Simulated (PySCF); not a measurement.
Geometry relaxation, with input and output: SiI (charge −1)

The run: geometry relaxation of SiI, charge −1, multiplicity 3. Method and program: ROKS-o3lyp/sto-3g, optimize (PySCF 2.14.0).

Figures and captions count atoms from 1; the log counts them from 0 in places.

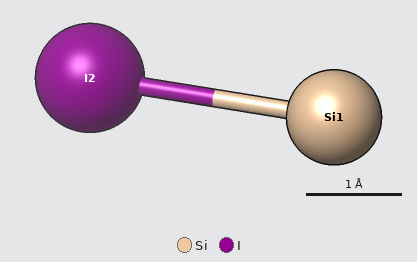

Figure 1. The starting structure (ball-and-stick view, seen at a tilt; atoms are numbered from 1 in the order of the input).

Input:
```python
from pyscf import gto, dft
from pyscf.geomopt.geometric_solver import optimize

mol = gto.M(
    atom='Si 0 0 0; I 0 0 2.702',
    basis='sto-3g',
    charge=-1,
    spin=2,
    verbose=4,
)
mf = dft.ROKS(mol, xc='o3lyp')
mf.kernel()
g = mf.nuc_grad_method()
g.grid_response = True
mol_eq = optimize(g.as_scanner(), maxsteps=30)
print('optimised geometry (angstrom)')
print(mol_eq.tostring('raw'))
print('orbital energies (hartree):', mf.mo_energy[..., max(0, mol.nelec[1]-3):mol.nelec[0]+3].round(4))
```

Command:
```bash
python input.py
```

Output:
```
PySCF version 2.14.0

[INPUT] verbose = 4
[INPUT] num. atoms = 2
[INPUT] num. electrons = 68
[INPUT] charge = -1
[INPUT] spin (= nelec alpha-beta = 2S) = 2
[INPUT] symmetry False subgroup None
[INPUT] Mole.unit = angstrom
[INPUT] Symbol           X                Y                Z      unit          X                Y                Z       unit  Magmom
[INPUT]  1 Si     0.000000000000   0.000000000000   0.000000000000 AA    0.000000000000   0.000000000000   0.000000000000 Bohr   0.0
[INPUT]  2 I      0.000000000000   0.000000000000   2.702000000000 AA    0.000000000000   0.000000000000   5.106039988575 Bohr   0.0

nuclear repulsion = 145.318094190466
number of shells = 16
number of NR pGTOs = 108
number of NR cGTOs = 36
basis = sto-3g
ecp = {}

******** <class 'pyscf.dft.roks.ROKS'> ********
method = ROKS
initial guess = minao
damping factor = 0
level_shift factor = 0
DIIS = <class 'pyscf.scf.diis.CDIIS'>
diis_start_cycle = 1
diis_space = 8
diis_damp = 0
SCF conv_tol = 1e-09
SCF conv_tol_grad = None
SCF max_cycles = 50
direct_scf = True
direct_scf_tol = 1e-13
num. doubly occ = 33  num. singly occ = 2
XC library pyscf.dft.libxc version 7.0.0
    S. Lehtola, C. Steigemann, M. J.T. Oliveira, and M. A.L. Marques.,  SoftwareX 7, 1–5 (2018)
XC functionals = o3lyp
    W.-M. Hoe, A. J. Cohen, and N. C. Handy.,  Chem. Phys. Lett. 341, 319–328 (2001)
    A. J. Cohen and N. C. Handy.,  Mol. Phys. 99, 607 (2001)
radial grids:
    Treutler-Ahlrichs [JCP 102, 346 (1995); DOI:10.1063/1.469408] (M4) radial grids

becke partition: Becke, JCP 88, 2547 (1988); DOI:10.1063/1.454033
pruning grids: <function nwchem_prune>
grids dens level: 3
symmetrized grids: False
atomic radii adjust function: <function treutler_atomic_radii_adjust>
small_rho_cutoff = 0
Set gradient conv threshold to 3.16228e-05
tot grids = 41144
init E= -7118.85933100285
  HOMO = -0.180828353740156  LUMO = -0.128682994369921  gap/eV = 1.41895
cycle= 1 E= -7140.54935921362  delta_E= -21.7  |g|= 0.189  |ddm|= 1.68
  HOMO = 0.298970584148057  LUMO = 0.418906307059306  gap/eV = 3.26362
cycle= 2 E= -7140.56926743397  delta_E= -0.0199  |g|= 0.134  |ddm|= 0.924
  HOMO = 0.344022925544916  LUMO = 0.440852884598023  gap/eV = 2.63488
cycle= 3 E= -7140.5866793576  delta_E= -0.0174  |g|= 0.0102  |ddm|= 0.383
  HOMO = 0.338046654069295  LUMO = 0.436267673998867  gap/eV = 2.67273
cycle= 4 E= -7140.58677853371  delta_E= -9.92e-05  |g|= 0.000965  |ddm|= 0.0269
  HOMO = 0.338334873331942  LUMO = 0.436551096020186  gap/eV = 2.67260
cycle= 5 E= -7140.58677938807  delta_E= -8.54e-07  |g|= 4.96e-05  |ddm|= 0.00265
  HOMO = 0.338308064917557  LUMO = 0.436534572219401  gap/eV = 2.67288
cycle= 6 E= -7140.58677939087  delta_E= -2.8e-09  |g|= 8.74e-07  |ddm|= 0.00014
  HOMO = 0.338307790312939  LUMO = 0.436534519901132  gap/eV = 2.67289
cycle= 7 E= -7140.58677939087  delta_E= -4.55e-12  |g|= 2.01e-08  |ddm|= 2.47e-06
  HOMO = 0.338307787771592  LUMO = 0.436534517096463  gap/eV = 2.67289
Extra cycle  E= -7140.58677939087  delta_E= 6.37e-12  |g|= 8.76e-09  |ddm|= 1.41e-07
converged SCF energy = -7140.58677939087
Create scanner for <class 'pyscf.grad.roks.Gradients'>
Create scanner for <class 'pyscf.dft.roks.ROKS'>
input.py

Current date and time:

#|     Arguments passed to driver run_optimizer():      |#
customengine              <pyscf.geomopt.geometric_solver.PySCFEngine object>
logIni                    [file]
maxiter                   30
----------------------------------------------------------
Custom engine selected.
Bonds will be generated from interatomic distances less than 1.20 times sum of covalent radii
6 internal coordinates being used (instead of 6 Cartesians)
Internal coordinate system (atoms numbered from 1):
Distance 1-2
Translation-X 1-2
Translation-Y 1-2
Translation-Z 1-2
Rotation-A 1-2
Rotation-B 1-2
Rotation-C 1-2
<class 'geometric.internal.Distance'> : 1
<class 'geometric.internal.TranslationX'> : 1
<class 'geometric.internal.TranslationY'> : 1
<class 'geometric.internal.TranslationZ'> : 1
<class 'geometric.internal.RotationA'> : 1
<class 'geometric.internal.RotationB'> : 1
<class 'geometric.internal.RotationC'> : 1
> ===== Optimization Info: ====
> Job type: Energy minimization
> Maximum number of optimization cycles: 30
> Initial / maximum trust radius (Angstrom): 0.100 / 0.300
> Convergence Criteria:
> Will converge when all 5 criteria are reached:
>  |Delta-E| < 1.00e-06
>  RMS-Grad  < 3.00e-04
>  Max-Grad  < 4.50e-04
>  RMS-Disp  < 1.20e-03
>  Max-Disp  < 1.80e-03
> === End Optimization Info ===

Geometry optimization cycle 1
Cartesian coordinates (Angstrom)
 Atom        New coordinates             dX        dY        dZ
  Si   0.000000   0.000000   0.000000    0.000000  0.000000  0.000000
   I   0.000000   0.000000   2.702000    0.000000  0.000000  0.000000

WARN: Mole.unit (angstrom) is changed to Bohr

New geometry
   1 Si     0.000000000000   0.000000000000   0.000000000000 AA    0.000000000000   0.000000000000   0.000000000000 Bohr
   2 I      0.000000000000   0.000000000000   2.702000000000 AA    0.000000000000   0.000000000000   5.106039988575 Bohr

******** <class 'pyscf.scf.hf.ROKS_Scanner'> ********
method = ROKS_Scanner
initial guess = minao
damping factor = 0
level_shift factor = 0
DIIS = <class 'pyscf.scf.diis.CDIIS'>
diis_start_cycle = 1
diis_space = 8
diis_damp = 0
SCF conv_tol = 1e-09
SCF conv_tol_grad = None
SCF max_cycles = 50
direct_scf = True
direct_scf_tol = 1e-13
num. doubly occ = 33  num. singly occ = 2
XC library pyscf.dft.libxc version 7.0.0
    S. Lehtola, C. Steigemann, M. J.T. Oliveira, and M. A.L. Marques.,  SoftwareX 7, 1–5 (2018)
XC functionals = o3lyp
    W.-M. Hoe, A. J. Cohen, and N. C. Handy.,  Chem. Phys. Lett. 341, 319–328 (2001)
    A. J. Cohen and N. C. Handy.,  Mol. Phys. 99, 607 (2001)
radial grids:
    Treutler-Ahlrichs [JCP 102, 346 (1995); DOI:10.1063/1.469408] (M4) radial grids

becke partition: Becke, JCP 88, 2547 (1988); DOI:10.1063/1.454033
pruning grids: <function nwchem_prune>
grids dens level: 3
symmetrized grids: False
atomic radii adjust function: <function treutler_atomic_radii_adjust>
small_rho_cutoff = 0
Set gradient conv threshold to 3.16228e-05
tot grids = 41144
init E= -7140.58677939087
  HOMO = 0.338307794407315  LUMO = 0.436534521658665  gap/eV = 2.67289
cycle= 1 E= -7140.58677939087  delta_E= 9.09e-13  |g|= 5.21e-09  |ddm|= 4.55e-08
  HOMO = 0.338307790098812  LUMO = 0.436534518824359  gap/eV = 2.67289
Extra cycle  E= -7140.58677939087  delta_E= -4.55e-12  |g|= 3.3e-09  |ddm|= 2.46e-08
converged SCF energy = -7140.58677939087

******** <class 'pyscf.grad.rhf.Gradients_Scanner'> for <class 'pyscf.scf.hf.ROKS_Scanner'> ********
unit = Eh/Bohr
grid_response = True
--------------- ROKS_Scanner gradients ---------------
         x                y                z
0 Si    -0.0000000000    -0.0000000000     0.0022554314
1 I     0.0000000000     0.0000000000    -0.0022554314
----------------------------------------------
cycle 1: E = -7140.58677939  dE = -7140.59  norm(grad) = 0.00318966
Step    0 : Gradient = 2.255e-03/2.255e-03 (rms/max) Energy = -7140.5867793909
Hessian Eigenvalues: 5.00000e-02 5.00000e-02 5.00000e-02 ... 5.00000e-02 5.00000e-02 6.18399e-02

Geometry optimization cycle 2
Cartesian coordinates (Angstrom)
 Atom        New coordinates             dX        dY        dZ
  Si   0.000000   0.000000  -0.009650    0.000000  0.000000 -0.009650
   I  -0.000000  -0.000000   2.711650   -0.000000 -0.000000  0.009650
New geometry
   1 Si     0.000000000000   0.000000000000  -0.009650107089 AA    0.000000000000   0.000000000000  -0.018236059471 Bohr
   2 I     -0.000000000000  -0.000000000000   2.711650107089 AA   -0.000000000000  -0.000000000000   5.124276048046 Bohr

******** <class 'pyscf.scf.hf.ROKS_Scanner'> ********
method = ROKS_Scanner
initial guess = minao
damping factor = 0
level_shift factor = 0
DIIS = <class 'pyscf.scf.diis.CDIIS'>
diis_start_cycle = 1
diis_space = 8
diis_damp = 0
SCF conv_tol = 1e-09
SCF conv_tol_grad = None
SCF max_cycles = 50
direct_scf = True
direct_scf_tol = 1e-13
num. doubly occ = 33  num. singly occ = 2
XC library pyscf.dft.libxc version 7.0.0
    S. Lehtola, C. Steigemann, M. J.T. Oliveira, and M. A.L. Marques.,  SoftwareX 7, 1–5 (2018)
XC functionals = o3lyp
    W.-M. Hoe, A. J. Cohen, and N. C. Handy.,  Chem. Phys. Lett. 341, 319–328 (2001)
    A. J. Cohen and N. C. Handy.,  Mol. Phys. 99, 607 (2001)
radial grids:
    Treutler-Ahlrichs [JCP 102, 346 (1995); DOI:10.1063/1.469408] (M4) radial grids

becke partition: Becke, JCP 88, 2547 (1988); DOI:10.1063/1.454033
pruning grids: <function nwchem_prune>
grids dens level: 3
symmetrized grids: False
atomic radii adjust function: <function treutler_atomic_radii_adjust>
small_rho_cutoff = 0
Set gradient conv threshold to 3.16228e-05
tot grids = 41144
init E= -7140.58570498607
  HOMO = 0.336414889068202  LUMO = 0.430950383100615  gap/eV = 2.57244
cycle= 1 E= -7140.58680236961  delta_E= -0.0011  |g|= 0.00361  |ddm|= 0.0182
  HOMO = 0.335911208170135  LUMO = 0.431484390032852  gap/eV = 2.60068
cycle= 2 E= -7140.58680965121  delta_E= -7.28e-06  |g|= 0.00221  |ddm|= 0.0162
  HOMO = 0.336629636863079  LUMO = 0.431859519876379  gap/eV = 2.59134
cycle= 3 E= -7140.58681430683  delta_E= -4.66e-06  |g|= 9.08e-05  |ddm|= 0.00636
  HOMO = 0.336576971894217  LUMO = 0.431819852490879  gap/eV = 2.59169
cycle= 4 E= -7140.58681431688  delta_E= -1e-08  |g|= 3.9e-06  |ddm|= 0.000275
  HOMO = 0.33657864071202  LUMO = 0.431821063193711  gap/eV = 2.59168
cycle= 5 E= -7140.58681431688  delta_E= -3.64e-12  |g|= 2.63e-07  |ddm|= 8.64e-06
  HOMO = 0.336578783629691  LUMO = 0.431821142611054  gap/eV = 2.59168
Extra cycle  E= -7140.58681431688  delta_E= -9.09e-13  |g|= 1.74e-07  |ddm|= 1.61e-06
converged SCF energy = -7140.58681431688

******** <class 'pyscf.grad.rhf.Gradients_Scanner'> for <class 'pyscf.scf.hf.ROKS_Scanner'> ********
unit = Eh/Bohr
grid_response = True
--------------- ROKS_Scanner gradients ---------------
         x                y                z
0 Si     0.0000000000    -0.0000000000    -0.0003112656
1 I    -0.0000000000     0.0000000000     0.0003112656
----------------------------------------------
cycle 2: E = -7140.58681432  dE = -3.4926e-05  norm(grad) = 0.000440196
Step    1 : Displace = 9.650e-03/9.650e-03 (rms/max) Trust = 1.000e-01 (=) Grad = 3.113e-04/3.113e-04 (rms/max) E (change) = -7140.5868143169 (-3.493e-05) Quality = 0.849
Hessian Eigenvalues: 5.00000e-02 5.00000e-02 5.00000e-02 ... 5.00000e-02 5.00000e-02 7.03742e-02

Geometry optimization cycle 3
Cartesian coordinates (Angstrom)
 Atom        New coordinates             dX        dY        dZ
  Si   0.000000   0.000000  -0.008480   -0.000000  0.000000  0.001170
   I  -0.000000  -0.000000   2.710480    0.000000 -0.000000 -0.001170
New geometry
   1 Si     0.000000000000   0.000000000000  -0.008479830155 AA    0.000000000000   0.000000000000  -0.016024556576 Bohr
   2 I     -0.000000000000  -0.000000000000   2.710479830156 AA   -0.000000000000  -0.000000000000   5.122064545152 Bohr

******** <class 'pyscf.scf.hf.ROKS_Scanner'> ********
method = ROKS_Scanner
initial guess = minao
damping factor = 0
level_shift factor = 0
DIIS = <class 'pyscf.scf.diis.CDIIS'>
diis_start_cycle = 1
diis_space = 8
diis_damp = 0
SCF conv_tol = 1e-09
SCF conv_tol_grad = None
SCF max_cycles = 50
direct_scf = True
direct_scf_tol = 1e-13
num. doubly occ = 33  num. singly occ = 2
XC library pyscf.dft.libxc version 7.0.0
    S. Lehtola, C. Steigemann, M. J.T. Oliveira, and M. A.L. Marques.,  SoftwareX 7, 1–5 (2018)
XC functionals = o3lyp
    W.-M. Hoe, A. J. Cohen, and N. C. Handy.,  Chem. Phys. Lett. 341, 319–328 (2001)
    A. J. Cohen and N. C. Handy.,  Mol. Phys. 99, 607 (2001)
radial grids:
    Treutler-Ahlrichs [JCP 102, 346 (1995); DOI:10.1063/1.469408] (M4) radial grids

becke partition: Becke, JCP 88, 2547 (1988); DOI:10.1063/1.454033
pruning grids: <function nwchem_prune>
grids dens level: 3
symmetrized grids: False
atomic radii adjust function: <function treutler_atomic_radii_adjust>
small_rho_cutoff = 0
Set gradient conv threshold to 3.16228e-05
tot grids = 41144
init E= -7140.58695101836
  HOMO = 0.336812458681926  LUMO = 0.432498674519845  gap/eV = 2.60375
cycle= 1 E= -7140.58681485213  delta_E= 0.000136  |g|= 0.000437  |ddm|= 0.0022
  HOMO = 0.336869202446786  LUMO = 0.432429520369801  gap/eV = 2.60033
cycle= 2 E= -7140.58681495851  delta_E= -1.06e-07  |g|= 0.000267  |ddm|= 0.00195
  HOMO = 0.336782437774009  LUMO = 0.432384087983218  gap/eV = 2.60145
cycle= 3 E= -7140.58681502628  delta_E= -6.78e-08  |g|= 1.07e-05  |ddm|= 0.000768
  HOMO = 0.336788640664193  LUMO = 0.432388760688154  gap/eV = 2.60141
cycle= 4 E= -7140.58681502643  delta_E= -1.48e-10  |g|= 4.83e-07  |ddm|= 3.24e-05
  HOMO = 0.336788365606277  LUMO = 0.432388552139003  gap/eV = 2.60141
Extra cycle  E= -7140.58681502643  delta_E= 5.46e-12  |g|= 1.5e-07  |ddm|= 1.35e-06
converged SCF energy = -7140.58681502643

******** <class 'pyscf.grad.rhf.Gradients_Scanner'> for <class 'pyscf.scf.hf.ROKS_Scanner'> ********
unit = Eh/Bohr
grid_response = True
--------------- ROKS_Scanner gradients ---------------
         x                y                z
0 Si    -0.0000000000     0.0000000000    -0.0000091409
1 I     0.0000000000    -0.0000000000     0.0000091409
----------------------------------------------
cycle 3: E = -7140.58681503  dE = -7.09546e-07  norm(grad) = 1.29271e-05
```

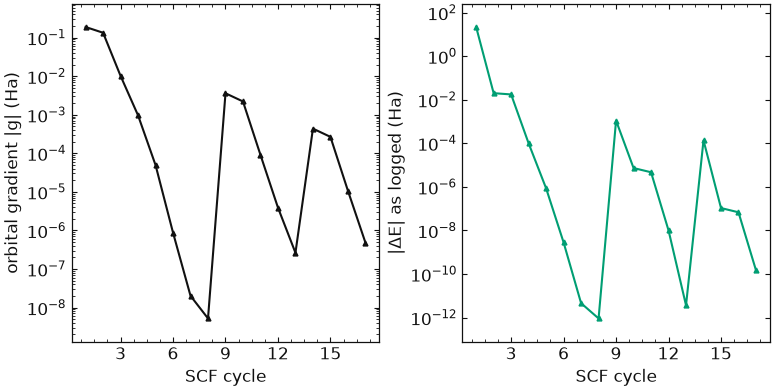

Figure 2. Convergence of the self-consistent field: orbital gradient |g| and size of the energy change against the SCF cycle. All cycles printed in the log are drawn one after another.

```
Step    2 : Displace = 1.170e-03/1.170e-03 (rms/max) Trust = 1.414e-01 (+) Grad = 9.141e-06/9.141e-06 (rms/max) E (change) = -7140.5868150264 (-7.095e-07) Quality = 1.031
Hessian Eigenvalues: 5.00000e-02 5.00000e-02 5.00000e-02 ... 5.00000e-02 5.00000e-02 7.03742e-02
Converged! =D

    #| If this code has benefited your research, please support us by citing: |#
    #| Wang, L.-P.; Song, C.C. (2016) "Geometry optimization made simple with |#
    #| translation and rotation coordinates", J. Chem, Phys. 144, 214108.     |#
    #|                                     |#
optimised geometry (angstrom)
Si          0.00000000        0.00000000       -0.00847983
I          -0.00000000       -0.00000000        2.71047983
orbital energies (hartree): [0.1035 0.1035 0.1132 0.3383 0.3383 0.4365]
```

Key numbers:

```tsv
quantity	value
outcome	converged
SCF energy at the first geometry	−7140.586779 hartree
hardware	1 CPU thread, shared host
wall time	10 s
```
